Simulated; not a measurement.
## Run report: Mo²⁺, atomic calculation

System: the Mo²⁺ ion in the configuration [Kr] 4d4 (4d3/2: 4).
Method: Dirac Kohn-Sham, PBE, spin-unpolarised, spherical densities, point nucleus (the in-house radial solver).

### Input file
```
Z 42
configuration [Kr] 4d4
relativity Dirac
functional pbe,pbe
spin unpolarised
j_filling energy
nucleus point
c 137.035999084
```

Energies in input and log are in hartree, lengths in bohr.

Hardware: 1 thread of Arm Neoverse N1, 77 GiB of memory available, shared host.

The run was one of a batch that the task file lists, launched with:
```bash
python <driver script> task.json out
```

### Log
```
1s1/2   1   2.0000        -728.79626693
2s1/2   1   2.0000        -103.49149249
2p1/2   1   2.0000         -95.25785871
2p3/2   1   4.0000         -91.34182176
3s1/2   1   2.0000         -18.17842716
3p1/2   1   2.0000         -15.04581876
3p3/2   1   4.0000         -14.40104072
3d3/2   1   4.0000          -8.86518646
3d5/2   1   6.0000          -8.74311484
4s1/2   1   2.0000          -3.03483208
4p1/2   1   2.0000          -2.14341421
4p3/2   1   4.0000          -2.05103648
4d3/2   1   4.0000          -0.76760447
4d5/2   1   0.0000          -0.75843695
Etot -4048.4028025442108
Ekin 4198.025205804487
Encl -9754.930175129106
Eh 1631.7095628109043
Exc -123.20739603049662
err 2.1708264793575033e-09
it 14
```

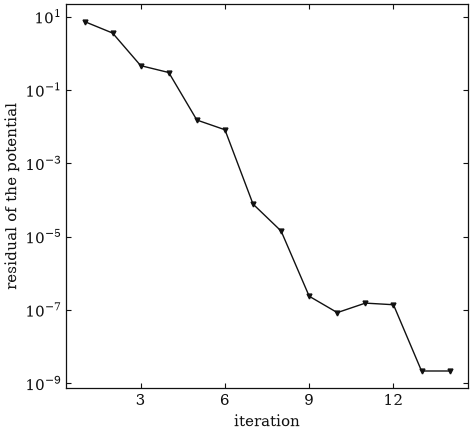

**Figure 1.** Convergence: residual of the potential against the iteration. The residual falls almost steadily, with no more than small rises or pauses. It goes from 7.3 to 2.2×10⁻⁹ in 14 steps.

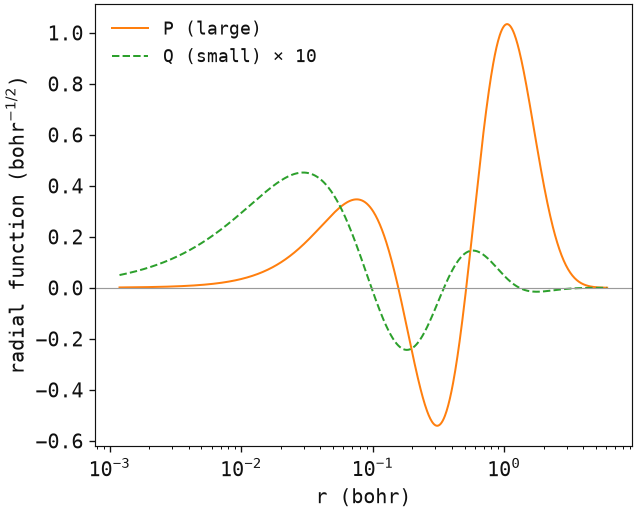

**Figure 2.** The large and small radial components of the 4p1/2 spinor. The spinor has κ = 1: the large component has l = 1 and 2 radial nodes (r = 0.157 and 0.515 bohr), the small one has l = 0. The small component carries 0.024 % of the norm; ⟨r⟩ = 1.21 bohr and the eigenvalue is −58.3 eV.

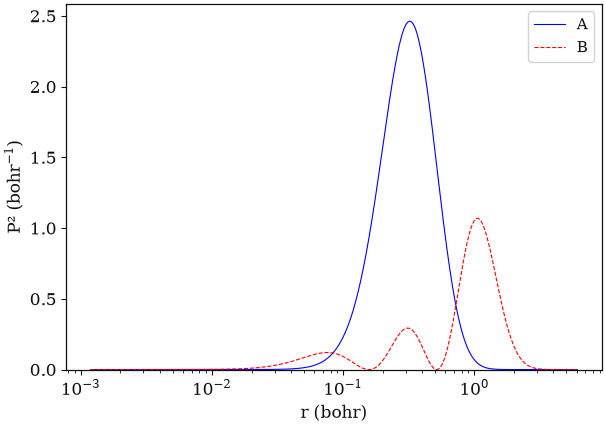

**Figure 3.** The radial probability densities P² (large components) of 4p1/2 and 3d3/2. A is 3d3/2; B is 4p1/2. 3d3/2: outer maximum at 0.321 bohr, ⟨r⟩ = 0.413 bohr, 0 nodes, eigenvalue −241.2 eV; 4p1/2: outer maximum at 1.05 bohr, ⟨r⟩ = 1.21 bohr, 2 nodes, eigenvalue −58.3 eV.

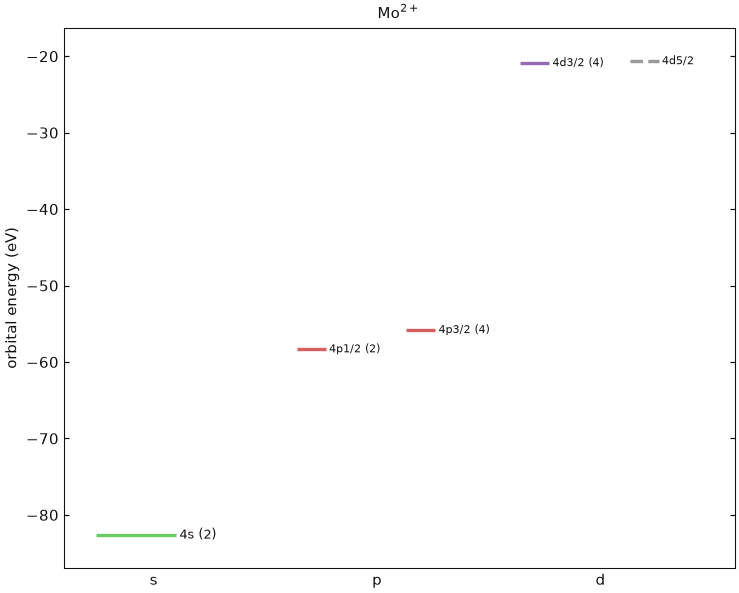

**Figure 4.** The outer levels are drawn by angular momentum (occupations in brackets, the lower j at the left of each column, empty levels dashed). The highest occupied level is 4d3/2 at −20.9 eV. The highest 3 occupied levels, from the top down, are 4d3/2 (−20.9 eV), 4p3/2 (−55.8 eV), 4p1/2 (−58.3 eV). The lowest empty level drawn is 4d5/2 at −20.6 eV. Spin-orbit splittings: 4d 0.249 eV, 4p 2.51 eV. The semi-empirical ionisation energy (NIST) is 27.1 eV; minus the highest level, 20.9 eV, lies 23 % below it, as is usual for a semilocal functional, whose potential decays too fast.

### Key numbers

- outcome: converged
- total energy: −4048.4028 hartree
- kinetic energy: 4198.0252 hartree
- electron–nucleus energy: −9754.9302 hartree
- Hartree energy: 1631.7096 hartree
- exchange–correlation energy: −123.207396 hartree
- radius at density 0.001 e/bohr³: 3.60 bohr
- SCF iterations: 14

Time and hardware: the run behind this took 0.16 s (wall time) on one thread of Arm Neoverse N1. The machine was shared with other jobs.
